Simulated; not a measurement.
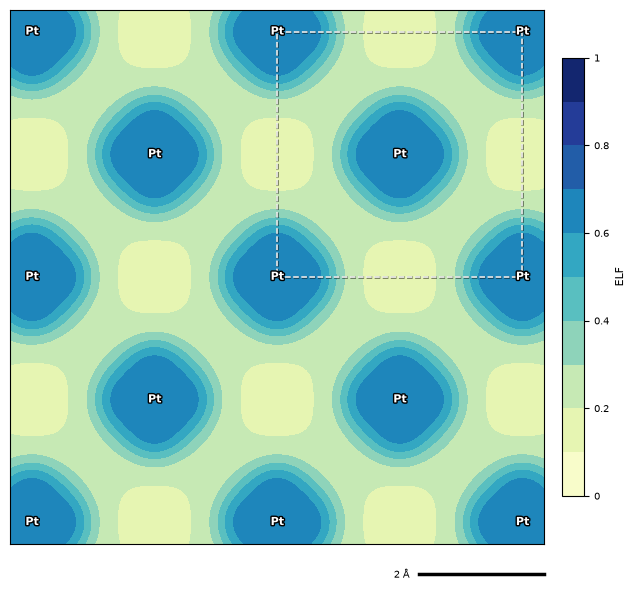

Figure 1: Pt. Electron localisation function on the (010) plane of the conventional cell.

Space group Fm-3m; computed pressure about −10 GPa in this cell.

These are results of an electronic-structure code, Kohn-Sham DFT of a periodic cell, PBEsol0, built-in PAW, not measurements.

Core electrons are frozen (PAW), and the valence fields are smoothed inside the atomic spheres.

Read the bonding off the picture.

The section cuts through Pt sites. Pt–Pt (2.77 Å): the ELF is about 0.30 at the midpoint; no shared electron pair shows on this line. The features right at Pt lie inside the PAW spheres, where the map follows smoothed inner orbitals and isn't to be read closely.

Does the calculation give a band gap?

It is gapless in this calculation (a metal or semimetal).

The PBEsol0 single point behind this needed 7.5 s of wall time on 2 threads of Arm Neoverse V1, with a peak memory of 0.52 GiB. The host was shared, and the program was a development build.
